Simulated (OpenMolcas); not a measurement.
**Energy and gradient calculation, with input and output: SiH3F**

System: SiH3F.
Method: BHLYP/ANO-S-VDZ, RKS (OpenMolcas 26.06).

The geometry comes from this level: PBE0-D4/def2-TZVP.

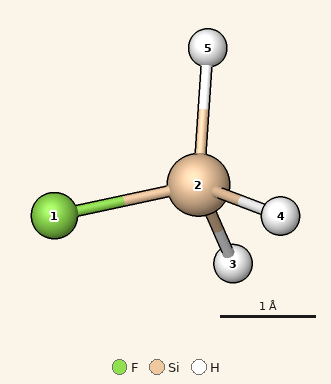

The input geometry (ball-and-stick view, seen at a tilt; atoms are numbered from 1 in the order of the input). Bond lengths as drawn: F–Si 1.60 Å and H–Si 1.48 Å.

Key numbers

| quantity | value |
| --- | --- |
| outcome | converged |
| total energy | −391.089541 hartree |
| basis functions | 28 |
| largest force | 4.201 eV/Å |
| HOMO | −11.57 eV |
| LUMO | 0.51 eV |
| dipole moment | 2.44 debye |
| hardware | 1 thread of Arm Neoverse V1, 24 GiB of memory available, shared host |
| wall time | 3.6 s |
| peak memory | 0.37 GiB |

Notes

These settings are looser than, or depart from, a standard set-up, so the numbers are not reference values for this system.

The input
```
>>> EXPORT MOLCAS_PRINT=2
&gateway
coord
5
angstrom
F       -1.274600       0.162800       0.858000
Si       0.043300      -0.019300      -0.030700
H       -0.367800      -0.192600      -1.443700
H        0.768600      -1.217900       0.451600
H        0.880500       1.193400       0.123400
basis
ANO-S-VDZ
group
NoSym
&seward
&scf
ksdft
HYB_GGA_XC_BHANDHLYP
thresholds
1e-05 0.01 0.01 0.1
prorbitals
0
&alaska
```

Launched with:
```bash
export MOLCAS_MEM=1860
pymolcas job.inp > job.log
```

The program's output
```
--- Start Module: gateway ---

                                              &GATEWAY

                       available to each process: 1.9 GB of memory, 1 thread

++    Symmetry information:
      ---------------------

                    Character Table for C1

                             E
                    a        1  x, y, xy, Rz, z, xz, Ry, yz, Rx, I
--

++    Basis set information:
      ----------------------

      Basis set label: F.ANO-S...3S2P.

      Electronic valence basis set:
      ------------------
      Associated Effective Charge   9.000000 au
      Associated Actual Charge      9.000000 au
      Nuclear Model: Point charge

      Shell  nPrim  nBasis  Cartesian Spherical Contaminant
         s      10       3        X
         p       6       2        X

      Basis set label: SI.ANO-S...4S3P.

      Electronic valence basis set:
      ------------------
      Associated Effective Charge  14.000000 au
      Associated Actual Charge     14.000000 au
      Nuclear Model: Point charge

      Shell  nPrim  nBasis  Cartesian Spherical Contaminant
         s      13       4        X
         p      10       3        X

      Basis set label: H.ANO-S...2S.

      Electronic valence basis set:
      ------------------
      Associated Effective Charge   1.000000 au
      Associated Actual Charge      1.000000 au
      Nuclear Model: Point charge

      Shell  nPrim  nBasis  Cartesian Spherical Contaminant
         s       7       2        X
--

++    Molecular structure info:
      -------------------------

                    ************************************************
                    **** Cartesian Coordinates / bohr, angstrom ****
                    ************************************************

     Center  Label                x              y              z                     x              y              z
        1      F1              -2.408645       0.307647       1.621385             -1.274600       0.162800       0.858000
        2      SI2              0.081825      -0.036472      -0.058015              0.043300      -0.019300      -0.030700
        3      H3              -0.695041      -0.363961      -2.728198             -0.367800      -0.192600      -1.443700
        4      H4               1.452444      -2.301497       0.853400              0.768600      -1.217900       0.451600
        5      H5               1.663904       2.255199       0.233192              0.880500       1.193400       0.123400

                    ***************************************
                    *    InterNuclear Distances / bohr    *
                    ***************************************

               1 F1            2 SI2           3 H3            4 H4            5 H5
    1 F1       0.000000
    2 SI2      3.023449        0.000000
    3 H3       4.722961        2.800116        0.000000
    4 H4       4.722864        2.799931        4.603649        0.000000
    5 H5       4.722890        2.799916        4.603743        4.603570        0.000000

                    *******************************************
                    *    InterNuclear Distances / angstrom    *
                    *******************************************

               1 F1            2 SI2           3 H3            4 H4            5 H5
    1 F1       0.000000
    2 SI2      1.599940        0.000000
    3 H3       2.499284        1.481757        0.000000
    4 H4       2.499232        1.481660        2.436146        0.000000
    5 H5       2.499246        1.481652        2.436196        2.436104        0.000000

                    **************************************
                    *    Valence Bond Angles / degree    *
                    **************************************
                          Atom centers                 Phi
                      3 H3       2 SI2      4 H4       110.59
                      3 H3       2 SI2      5 H5       110.59
                      4 H4       2 SI2      5 H5       110.59
--

            Nuclear Potential Energy             63.04280721 au

--- Stop Module: gateway /rc=_RC_ALL_IS_WELL_ ---

--- Start Module: seward ---

                                              &SEWARD

                       available to each process: 1.9 GB of memory, 1 thread

               SEWARD will generate:
                  Multipole Moment integrals up to order  2
                  Kinetic Energy integrals
                  Nuclear Attraction integrals (point charge)
                  One-Electron Hamiltonian integrals
                  Velocity integrals
                  Orbital angular momentum around ( -0.8206   0.0882   0.5505 )
                  Velocity quadrupole around ( -0.8206   0.0882   0.5505 )
                  Two-Electron Repulsion integrals

                   Integrals are discarded if absolute value <: 1.00E-14
                   Integral cutoff threshold is set to       <: 1.00E-16

            Nuclear Potential Energy             63.04280721 au

      Basis set specifications :
      Symmetry species         a
      Basis functions           28

--- Stop Module: seward /rc=_RC_ALL_IS_WELL_ ---

--- Start Module: scf ---

                                                &SCF

                       available to each process: 1.9 GB of memory, 1 thread

 ###############################################################################
 ###     Minimized-density-differences option turned off!                    ###
 ###############################################################################
++    Input section:
      --------------

      Header of the integral files:

      Cartesian coordinates in angstrom:
      -----------------------------------------------------
      No.  Label        X            Y            Z
      -----------------------------------------------------
       1   F1        -1.27460000   0.16280000   0.85800000
       2   SI2        0.04330000  -0.01930000  -0.03070000
       3   H3        -0.36780000  -0.19260000  -1.44370000
       4   H4         0.76860000  -1.21790000   0.45160000
       5   H5         0.88050000   1.19340000   0.12340000
      -----------------------------------------------------
      Nuclear repulsion energy =   63.04280721
--

++    Orbital specifications:
      -----------------------

      Symmetry species               1
                                     a
      Frozen orbitals                0
      Occupied orbitals             13
      Secondary orbitals            15
      Deleted orbitals               0
      Total number of orbitals      28
      Number of basis functions     28
--

      Molecular charge                           0.000

      Numerical integration parameters
      --------------------------------
      Radial quadrature type:                         MHL
      Size of radial grid:                            75
      Lebedev angular grid:                           29
      Angular grid pruned with the crowding factor:  3.00E+00
                                 and fading factor:  6.00E+00
      Screening threshold for integral computation:   1.00E-11
      Radial quadrature accuracy:                     1.00E-25
      Maximum batch size:                             128
      AO values are stored on disk
      The same grid will be used for all iterations.

      DFT functional specifications
      -----------------------------
      Using Libxc version: 6.2.2
      Please cite the following reference:
      S. Lehtola, C. Steigemann, M. J.T. Oliveira, and M. A.L. Marques.,  SoftwareX 7, 1–5 (2018) doi:10.1016/j.softx.2017.11.002

      * BHandHLYP
        - Defined through Gaussian implementation. doi:

++    Optimization specifications:
      ----------------------------

      SCF Algorithm: Conventional
      D(i)-D(i-1) density differences are used
      Number of density matrices in core                 5
      Maximum number of NDDO SCF iterations            400
      Maximum number of HF SCF iterations              400
      Threshold for SCF energy change             1.00E-05
      Threshold for density matrix                1.00E-02
      Threshold for Fock matrix                   1.00E-02
      Threshold for linear dependence             1.00E-09
      Threshold at which DIIS is turned on        1.50E-01
      Maximum depth in the DIIS procedure                5
      Maximum depth in the BFGS Hessian update          30
      Threshold at which QNR/C2DIIS is turned on  7.50E-02
      Threshold for Norm(delta) (QNR/C2DIIS)      1.00E-01
      All orbitals punched on: SCFORB
--

      Input vectors read from INPORB
      Orbital file label: *Guess orbitals

++ Convergence information
                                   [...]      iterations: Energy and convergence statistics

Iter     Tot. [...]      One-elec.       Two-elec.     Energy      Max Dij or  Max Fij      DNorm      TNorm      AccCon     Time
         Energy          Energy          Energy        Change      Delta Norm                                                in Sec.
   1  -390.892622760  -681.367572152   227.432142183   0.00E+00    3.48E-01*   9.70E-02*    6.90E+00   8.06E+01   None         0.
   2  -391.008624483  -682.351280662   228.299848970  -1.16E-01*   1.41E-01*   1.12E-01*    1.82E+00   8.09E+01   EDIIS        0.
   3  -391.028856741  -685.649804541   231.578140590  -2.02E-02*   3.23E-02*   5.93E-02*    1.01E+00   8.13E+01   c2DIIS       0.
   4  -391.089373509  -683.452691394   229.320510675  -6.05E-02*   1.18E-02    3.77E-03     2.36E-01   8.10E+01   QNRc2DIIS    0.
   5  -391.089502719  -683.721055522   229.588745594  -1.29E-04*   3.71E-03    2.68E-03     4.92E-02   8.10E+01   QNRc2DIIS    0.
   6  -391.089534049  -683.629959828   229.497618570  -3.13E-05*   1.47E-03    1.09E-03     1.87E-02   8.10E+01   QNRc2DIIS    0.
   7  -391.089540975  -683.633059245   229.500711061  -6.93E-06    1.24E-04    4.03E-05     6.48E-03   8.10E+01   QNRc2DIIS    0.

       Convergence after   7 Iterations
--

 *****************************************************************************************************************************
 *                                             SCF/KS-DFT Program, Final results                                             *
 *                                                       Final Results                                                       *
 *****************************************************************************************************************************

::    Total KS-DFT energy                            -391.0895409751
      One-electron energy                            -683.6330592453
      Two-electron energy                             229.5007110609
      Nuclear repulsion energy                         63.0428072092
      Kinetic energy (interpolated)                   390.2520246926
      Virial theorem                                    1.0021460908
      Total spin, S(S+1)                                0.0000000000
      Total spin, S                                     0.0000000000
      Max non-diagonal density matrix element           0.0001351261
      Max non-diagonal Fock matrix element              0.0000085158

      No orbitals printed

++    Molecular charges:
      ------------------

      Mulliken charges per centre
      ---------------------------

                F1      SI2     H3      H4      H5
      Total    9.5695 13.0599  1.1235  1.1235  1.1235

      N-E     -0.5695  0.9401 -0.1235 -0.1235 -0.1235

      Total electronic charge=   26.000000

      Total            charge=   -0.000000
--

++    Static properties:
      ------------------

      LoProp Charges per center

                   F1       SI2      H3       H4       H5
      Nuclear      9.0000  14.0000   1.0000   1.0000   1.0000
      Electronic  -9.5398 -13.2156  -1.0815  -1.0816  -1.0815

      Total       -0.5398   0.7844  -0.0815  -0.0816  -0.0815
--

++    Natural Bond Order analysis
      ---------------------------
      Based on LoProp computed density
      -------------------------------------------------------------------------------------
      Atom A       Atom B       Bond Order
      -------------------------------------------------------------------------------------
      NBO located      0.983 non-bonded electrons on atom F1
      NBO located      1.000 non-bonded electrons on atom F1
      NBO located      1.002 non-bonded electrons on atom F1
      NBO located      1.000 non-bonded electrons on atom SI2
      NBO located      0.997 non-bonded electrons on atom SI2
      NBO located      0.998 non-bonded electrons on atom SI2
      NBO located      0.998 non-bonded electrons on atom SI2
      NBO located      0.998 non-bonded electrons on atom SI2
      The remaining    6.051 electrons are to be considered as diffuse
--

++    Molecular properties:
      ---------------------

      Charge (e):
                      =   -0.0000
      Dipole Moment (debye):
      Origin of the operator (angstrom)=   -0.4343    0.0467    0.2913
                   X=  2.0084E+00               Y= -2.7740E-01               Z= -1.3541E+00           Total=  2.4381E+00
      Quadrupole Moment (debye*angstrom):
      Origin of the operator (angstrom)=   -0.4343    0.0467    0.2913
                  XX= -2.2162E+01              XY=  2.3165E-01              XZ=  1.1302E+00              YY= -2.0518E+01
                  YZ= -1.5621E-01              ZZ= -2.1248E+01
      In traceless form (debye*angstrom)
                  XX= -1.2789E+00              XY=  3.4747E-01              XZ=  1.6953E+00              YY=  1.1872E+00
                  YZ= -2.3432E-01              ZZ=  9.1661E-02
--

--- Stop Module: scf /rc=_RC_ALL_IS_WELL_ ---
--- Module scf spent 1 second ---

--- Start Module: alaska ---

                                              &ALASKA

                       available to each process: 1.9 GB of memory, 1 thread

                     Threshold for contributions to the gradient: 1.000E-07

                    ********************************************
                    * Symmetry Adapted Cartesian Displacements *
                    ********************************************

           Irreducible representation : a
           Basis function(s) of irrep: x, y, xy, Rz, z, xz, Ry, yz, Rx, I

 Basis Label        Type   Center Phase
   1   F1           x         1     1
   2   F1           y         1     1
   3   F1           z         1     1
   4   SI2          x         2     1
   5   SI2          y         2     1
   6   SI2          z         2     1
   7   H3           x         3     1
   8   H3           y         3     1
   9   H3           z         3     1
  10   H4           x         4     1
  11   H4           y         4     1
  12   H4           z         4     1
  13   H5           x         5     1
  14   H5           y         5     1
  15   H5           z         5     1

                     No automatic utilization of translational and rotational invariance of the energy is employed.

 Rotational correction to the DFT gradient is turned off due to close-to-degeneracy problems!

 DFT contribution computed for a moving grid.

 Conventional ERI gradients!

 **************************************************
 *              Molecular gradients               *
 **************************************************

  Irreducible representation: a
 ------------------------------------------------------------------------------------------
                              X                       Y                       Z
 ------------------------------------------------------------------------------------------
  F1                6.72894353888047E-02   -9.30274898897387E-03   -4.53797713259441E-02
  SI2              -6.53042683369103E-02    9.02900201942902E-03    4.40828195518739E-02
  H3                1.71589014450635E-03    4.46772545427687E-04    3.87455165511552E-03
  H4               -1.68776930306658E-03    3.53150357052767E-03   -1.78194159662204E-03
  H5               -2.01328789333077E-03   -3.70452914641639E-03   -7.95658284431816E-04
 ------------------------------------------------------------------------------------------

--- Stop Module: alaska /rc=_RC_ALL_IS_WELL_ ---

.##################.
.# Happy landing! #.
.##################.

    Timing: Wall=3.09 User=2.50 System=0.59
```

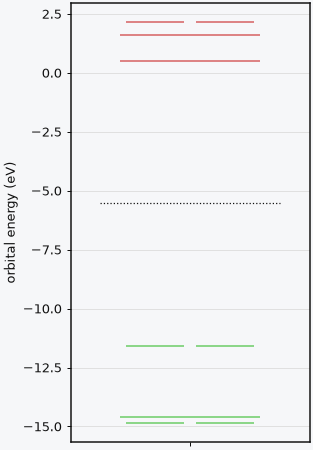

Orbital energies near the frontier; the dotted line parts filled from empty levels, and levels within 0.02 eV of each other stand side by side. Highest filled −11.57 eV, lowest empty 0.51 eV, 12.08 eV apart.
